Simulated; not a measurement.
# LaGdBr2O2 (P4mm): a vacancy on La

What happens around a vacancy on La in LaGdBr2O2 (P4mm)? The defect sits in a supercell of 24 host atoms, whose cell is held.

All numbers below are computed with an electronic-structure code (DFT PBEsol+U (U_eff = 3 eV on Gd 4f), scalar-relativistic, plane waves, PAW).

3 further runs of the same task are left out: 3 set aside as unsound or not needed. Runs told in other sessions of the task aren't counted.

## (1) The structure to begin with

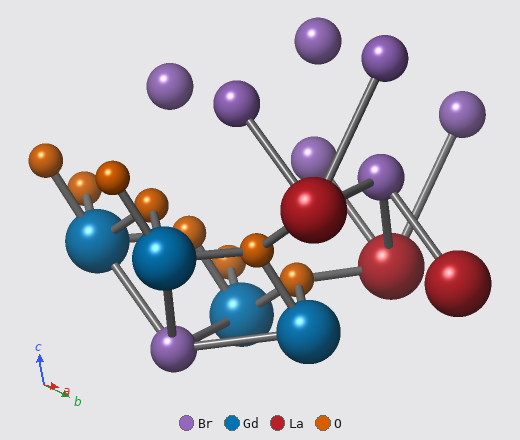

Start, viewed slightly off an axis; bromine purple, gadolinium blue, lanthanum red, oxygen orange. Each atom of the cell is drawn once, at one copy chosen for all pictures, so bonds across the cell's faces may be missing.

The coordinates of this cell stand in the input of its own run.

The host was relaxed before at PBEsol+U (U_eff = 3 eV on Gd 4f): a = 3.981 Å, b = 3.981 Å, c = 7.737 Å, α = 90.00°, β = 90.00°, γ = 90.00° (conventional cell), 20.440 Å³/atom.

Places, in fractions of the supercell: a vacancy on La at (0.578, 0.578, 0.156). Its neighbours start displaced at random, with a spread of 0.03 Å in each coordinate.

## (2) Band edges of the host over the zone

Input file input.yaml:

```yaml
crystal:
  lattice:
    - [3.9813506511, 0.0, 0.0]
    - [0.0, 3.9813506511, 0.0]
    - [0.0, 0.0, 7.7368645045]
  atoms:
    - { symbol: Br, position: [0.5, 0.5, 0.645590758] }
    - { symbol: Br, position: [0.0, 0.0, 0.3507322262] }
    - { symbol: Gd, position: [0.5, 0.5, 0.1483214547], spin: 7.51 }
    - { symbol: La, position: [0.0, 0.0, 0.8438081425] }
    - { symbol: O, position: [0.5, 0.0, 0.0057742093] }
    - { symbol: O, position: [0.0, 0.5, 0.0057742093] }
basis:
  ecutwfc: 420
  xc_grid: 2
kpoints:
  mp_grid: { grid: [6, 6, 4] }
  band_path: { path: [VBM, CBM], npoints: 2 }
hamiltonian:
  xc: pbesol
  hubbard: { sites: [{ species: Gd, l: f, u_eff: 3.0 }] }
scf:
  occupations: { method: gaussian, width: 0.02 }
  lower_state_search: "off"
output:
  forces: true
  stress: true
  eigenvalues: true
  populations: true
  hubbard: { sites: [{ species: Gd, l: f }] }
magnetization:
  spin_polarized: true
checkpoint:
  read: start.run
  write: ck
  compress: false
  write_wavefunctions: false
  write_every: 100000
```

It reads its starting density from start.run, saved by an earlier run on this cell.

Command:

```bash
$ dft run input.yaml --threads 8 --pin off --max-ram 14336MiB --backend cpu --events-out ev --progress --plain --runs-dir out
```

Output:

```text
Warning: checkpoint.read: spin seed differs: saved 7b2c1807de60…, current 5053b2128e55…; the loaded state replaces the seed-built initial guess (but the starting_ns of a DFT+U solve that opens without the state's occupation matrices), so the run may converge into the producing seed's basin, or, where the symmetry group that follows from this deck's starting moments and starting_ns does not hold the saved magnetisation, lose that magnetisation at its first build. Where atoms have moved since the state was saved, this difference can also decide whether moments are moved with them. A self-consistent run of this deck without the state starts from its starting moments and, under a DFT+U term, its starting_ns
Warning: RAYON_NUM_THREADS=8 ignored (pool sized by the plan → 8); use --threads N
Br: projections on atomic orbitals take those of the free atom [Ar 3d10] 4s2 4p5, of charge +0.00 (hamiltonian.pseudopotentials.projection_atoms); the dataset's partial waves leave at most 2.8e-6 of an orbital's norm unspanned inside its sphere
Gd: projections on atomic orbitals take those of the free atom [Kr 4d10] 4f7 5s2 5p6 5d1 6s2, of charge +0.00 (hamiltonian.pseudopotentials.projection_atoms); the dataset's partial waves leave at most 2.5e-4 of an orbital's norm unspanned inside its sphere
La: projections on atomic orbitals take those of the free atom [Kr 4d10] 4f0 5s2 5p6 5d1 6s2, of charge +0.00 (hamiltonian.pseudopotentials.projection_atoms); the dataset's partial waves leave at most 1.9e-5 of an orbital's norm unspanned inside its sphere
O: projections on atomic orbitals take those of the free atom [He] 2s2 2p4, of charge +0.00 (hamiltonian.pseudopotentials.projection_atoms); the dataset's partial waves leave at most 1.9e-8 of an orbital's norm unspanned inside its sphere
Engine: dft, x86_64-unknown-linux-gnu
Pseudopotentials: kind: paw
Pseudopotential: Br, paw, valence charge 7, recommended cutoff 420 eV (normal), Br.paw
Pseudopotential: Gd, paw, valence charge 18, recommended cutoff 420 eV (normal), Gd.paw
Pseudopotential: La, paw, valence charge 11, recommended cutoff 420 eV (normal), La.paw
Pseudopotential: O, paw, valence charge 6, recommended cutoff 420 eV (normal), O.paw
Functional definition: PBEsol
  exchange = pbesol_x
  correlation = pbesol_c
Crystal: 6 atoms, lattice volume = 122.638 Å³
Basis set: ecut = 420 eV, 2417 PW (Γ), exchange–correlation on 54×54×108 points (8 copies of the dense FFT grid, shifted against one another)
Bands: 38, of which v1, the nominal top of the filled ones, is band 28 counted from 1 (27 counted from 0)
Symmetry: 8 space group operations
Space group: P4mm (ITA 99), of the structure as read, at distance tolerance 5.0e-5 Å
Magnetic group: BNS 99.163 (UNI 823), of the structure as read, at distance tolerance 5.0e-5 Å
k-points: 30 of 144 (time reversal used)
Non-local potential: Br, projectors of the file, l = 0: 2, l = 1: 2, l = 2: 2
Non-local potential: Gd, projectors of the file, l = 0: 3, l = 1: 2, l = 2: 2, l = 3: 3
Non-local potential: La, projectors of the file, l = 0: 3, l = 1: 2, l = 2: 2, l = 3: 3
Non-local potential: O, projectors of the file, l = 0: 2, l = 1: 2, l = 2: 1
PAW form: soft (Blöchl's): semilocal exchange-correlation on the pseudo side does not see the compensation charge
PAW frozen core: Br, regenerated for the run's functional, and the local potential with it (the file was generated under x = pbe(κ = 0.804, μ = 0.2195149727645171), c = pbe(β = 0.06672455060314922))
PAW frozen core: Gd, regenerated for the run's functional, and the local potential with it (the file was generated under x = pbe(κ = 0.804, μ = 0.2195149727645171), c = pbe(β = 0.06672455060314922))
PAW frozen core: La, regenerated for the run's functional, and the local potential with it (the file was generated under x = pbe(κ = 0.804, μ = 0.2195149727645171), c = pbe(β = 0.06672455060314922))
PAW frozen core: O, regenerated for the run's functional, and the local potential with it (the file was generated under x = pbe(κ = 0.804, μ = 0.2195149727645171), c = pbe(β = 0.06672455060314922))
PAW one-centre angular grid: Br, 110 points (default); XC on 64 Gauss nodes
PAW one-centre angular grid: Gd, 590 points (default); XC on 64 Gauss nodes
PAW one-centre angular grid: La, 590 points (default); XC on 64 Gauss nodes
PAW one-centre angular grid: O, 110 points (default); XC on 64 Gauss nodes
Initial density: read from a saved state, or passed on in memory by an earlier SCF of this step, an earlier step, the calling program or the single point that the run made first
Stability of the state it starts from, as read at its close in the collinear treatment: not read negative (Ritz values of 1 − χ₀K, real part plus size of imaginary part, from 1.0 to 1.4, by its mixing steps under the symmetry group of the SCF that read it); its run was given moments
Starting moments: Σ|m| = 7.51 μB on 1 of 6 sites; this step starts from the density that it was given
Initial wavefunctions: pseudopotential atomic-orbital guess
Functional: x = pbesol(κ = 0.804, μ = 0.12345679012345678), c = pbesol(β = 0.046)
iter 1 solved again at ethr=8.42e-8 eV; its pass at ethr=3.10e-3 eV (dr2=4.63e-5 eV) is discarded
SCF iter   1: F=—  HF=-21996.512170 eV  |F-HF|=—  |Δ(HF+E_count)|=         —  Δρ=2.52e-7 (↑2.52e-7 ↓1.77e-7)  dr2=5.16e-11  dr2_m=2.48e-11  M=7.000 μB ∫|m|=7.067 μB  β_m=0.30  ethr=8.42e-8  ⟨swp⟩=6.2  Hψ=20617  notcnv=0
eigensolver tolerance schedule: the retry pair's looser diagonalisation over-reported the residual by 897699.21 of it (diagonalisation noise at an unbounded share of the residual, at the tolerance the schedule requests for it); recorded, not acted on — ethr = c·dr2/N_el stays at c = 1.0e-1
preconditioner: auto → Resta (q_TF=auto, 2.387 Å⁻¹)  ε∞=4.9  [insulator: Δε(μ)=3.694 eV  Ē_g=12.185 eV  σ=0.020 eV  W_gap=1.00  n_scr=36 (ndim 8)  ℏωp=23.9 eV  f_vac=0.000  D(μ)=0.00/eV (n_scr^D=0)  ε∞_Penn≈4.9]
spin=Collinear: Resta preconditioning applied to the charge; magnetization (m = ρ↑ − ρ↓) channel mixes plain (no charge-response kernel on spin).
SCF iter   2: F=-21996.512169 eV  HF=-21996.512169 eV  |F-HF|=3.64e-12  |Δ(HF+E_count)|=   7.22e-7  Δρ=8.09e-8 (↑8.09e-8 ↓5.74e-8)  dr2=1.19e-11  dr2_m=1.79e-12  M=7.000 μB ∫|m|=7.067 μB  ethr=1.00e-12  ⟨swp⟩=8.0  Hψ=10846  notcnv=0
SCF 1 converged in 2 iterations: F = -21996.512169 eV  dr2 = 1.19e-11
NSCF: frozen V_eff on 40 k-points
NSCF: frozen V_eff on 40 k-points
NSCF: frozen V_eff on 32 k-points
NSCF: frozen V_eff on 5 k-points
NSCF: frozen V_eff on 5 k-points
NSCF: frozen V_eff on 5 k-points
NSCF: frozen V_eff on 5 k-points
NSCF: frozen V_eff on 3 k-points
SCF converged after 2 iterations
Magnetization: 7.0000 μB (31.0000 up, 24.0000 down)
Absolute magnetization: 7.0681 μB (∫|ρ↑−ρ↓|, with the PAW one-centre terms)
Spin contamination: 0.0079 ħ² per cell (⟨S²⟩ above its minimum at these occupations)
Per-site moments (μB) at R_I (Å): [(-0.000251482330090529, 1.3224113947993323), (-0.008435869273220306, 1.3288653987978951), (6.824853808367105, 0.9387531836735071), (0.0007390193775999555, 0.9703023920852665), (-0.007373823466245688, 0.9387531836735071), (-0.007373823466244741, 0.9387531836735071)]
Free energy (F): -21996.512169 eV
Harris-Foulkes:  -21996.512169 eV  (|F-HF|=3.64e-12)
Internal energy: -21996.512169 eV  (E = F + TS)
E sigma→0 (E₀):  -21996.512169 eV
Fermi energy:    9.790961 eV
--- Per-component energies (eV) ---
  E_band       = -90.019541
  E_kinetic    = 1216.444715
  E_local      = -4958.575230  (includes V_loc(G=0)·N_el)
  E_nonlocal   = 626.771749
  E_hartree    = 2050.507082
  E_xc         = -1042.826993
  E_vxc        = -799.658270  (∫ρ·V_xc dr)
  E_hubbard    = 0.117231  (on-site DFT+U / exact-exchange correction)
  E_vhub       = -10.366908  (the Hubbard potential's part of the band-sum identity)
  E_paw        = -16386.254716  (= ΣΔE_a)
  E_vpaw       = -265.654671  (= ΣTr[D̂ρ^β])
  E_aug_tail   = 0.004857  (compensation charges beyond the density's cutoff)
  E_ewald      = -3503.786660
  E_core_change = 1.085797  (= ΣΔE_core)
  E_smearing   = -0.000000  (= −TS)
  E_closure    = -0.000000  (closes the sum)
  Σ components = -21996.512169   (vs F -21996.512169, Δ=0.00e0)
--- Forces (eV/Å), atoms counted from 1 ---
  atom   1  Br     0.00000000     0.00000000    -0.00218040
  atom   2  Br     0.00000000     0.00000000     0.00100214
  atom   3  Gd     0.00000000     0.00000000    -0.00199941
  atom   4  La    -0.00000000     0.00000000     0.00337853
  atom   5  O      0.00000000     0.00000000    -0.00010043
  atom   6  O     -0.00000000     0.00000000    -0.00010043
  max |Σ_I F_I| component: 1.71e-8 eV/Å
--- Stress (GPa, compression-positive) ---
        0.010373       0.000000       0.000000
        0.000000       0.010373       0.000000
        0.000000       0.000000      -0.028974
  P = ⅓ Tr σ = -0.0027 GPa (-0.027 kbar)
--- Band table (eV; the first three rows and the last of 60) ---
  k-point 0 ↑: bands = ["-35.0318", "-22.0177", "-12.8371", "-12.4029", "-12.4029", "-8.6853", "-8.0067", "-6.0040", "-5.7479", "-5.7479", "-5.1694", "-4.2656", "3.7873", "3.8162", "3.8162", "3.8783", "3.8783", "3.8940", "3.9144", "4.5875", "5.2102", "5.2102", "5.2615", "5.6432", "6.5437", "6.5437", "6.7885", "6.7885", "7.9063", "7.9440", "7.9440", "11.7030", "11.9816", "12.5894", "12.9177", "12.9177", "12.9841", "13.1006"]
  k-point 1 ↑: bands = ["-35.0318", "-22.0177", "-12.8368", "-12.4029", "-12.4029", "-8.6925", "-8.0067", "-5.9567", "-5.7480", "-5.7480", "-5.2173", "-4.2560", "3.7918", "3.8162", "3.8162", "3.8771", "3.8771", "3.8940", "3.9145", "4.3466", "5.2266", "5.2266", "5.2598", "6.0857", "6.3456", "6.3456", "7.0853", "7.0853", "7.6094", "7.8222", "7.8222", "11.7552", "12.1958", "12.5870", "12.9218", "12.9218", "13.0232", "13.1112"]
  k-point 2 ↑: bands = ["-35.0318", "-22.0178", "-12.8365", "-12.4029", "-12.4029", "-8.6996", "-8.0067", "-5.9031", "-5.7480", "-5.7480", "-5.2712", "-4.2469", "3.7985", "3.8161", "3.8161", "3.8759", "3.8759", "3.8940", "3.9146", "4.1761", "5.2437", "5.2437", "5.2576", "6.2364", "6.2364", "6.6930", "7.0823", "7.4360", "7.4360", "7.5562", "7.5562", "11.8107", "12.4538", "12.5846", "12.9260", "12.9260", "13.1119", "13.1119"]
  k-point 29 ↓: bands = ["-31.9663", "-21.8928", "-11.3351", "-11.3351", "-10.3996", "-8.1245", "-8.1245", "-5.9656", "-5.3297", "-5.0634", "-4.4516", "-4.4516", "4.4559", "4.9954", "5.1662", "5.1662", "6.2702", "6.2702", "6.6154", "6.7872", "6.8557", "7.0618", "7.0618", "7.3554", "12.0050", "12.0882", "12.0882", "12.1297", "12.1297", "12.1763", "12.2942", "12.8054", "12.8973", "12.8973", "12.9778", "12.9778", "13.0632", "13.2976"]
Occupation matrices written to <dir>
--- Löwdin populations: 6 sites ---
  site symbol       q [e]    m [muB]
     0     Br      7.1550    -0.0005
     1     Br      7.2397    -0.0077
     2     Gd     17.1235     7.0082
     3     La     10.3315     0.0017
     4      O      6.5152    -0.0025
     5      O      6.5152    -0.0025
  spilling = 0.002182 (of n_electrons = 55.000000)
--- Occupation matrices: 1 shell (run DFT+U table (all-electron-ortho-atomic); ε = 2.49e-5) ---
  Gd2 f_4F: site group C4v (4mm)
  Gd2 f_4F up     Tr n = 6.9943  λ = 0.998 0.999 0.999 0.999 1.000 1.000 1.000  [z(x2-y2) 1.00 B1(1.00) | z3 1.00 A1(1.00) | 2× x(x2-3y2) 0.47 E(1.00) | xyz 1.00 B2(1.00) | 2× xz2 0.47 E(1.00)]
  Gd2 f_4F dn     Tr n = 0.0733  λ = 0.005 0.005 0.009 0.010 0.013 0.013 0.018  [2× xz2 0.46 E(1.00) | z3 1.00 A1(1.00) | xyz 1.00 B2(1.00) | 2× x(x2-3y2) 0.46 E(1.00) | z(x2-y2) 1.00 B1(1.00)]
  Tr n, λ and their labels are of the run-group-symmetrised matrices; stabiliser: 8 of 16 elements of G0×{1,Θ} (closed), max defect 2.7e-15 at τ = 5.3e-6
```

It took 14 s on 8 threads of Intel Xeon Platinum 8175M at 2.50GHz (Skylake/Cascade Lake), shared host; peak memory 0.99 GiB.

In short: volume 20.440 Å³/atom, pressure 0.00 GPa, mesh gap 3.69 eV, spin moments in the atoms' spheres Gd 6.82 μB.

The search over the zone gives a gap of 3.69 eV.

(Part 1 of 4 ends here.)
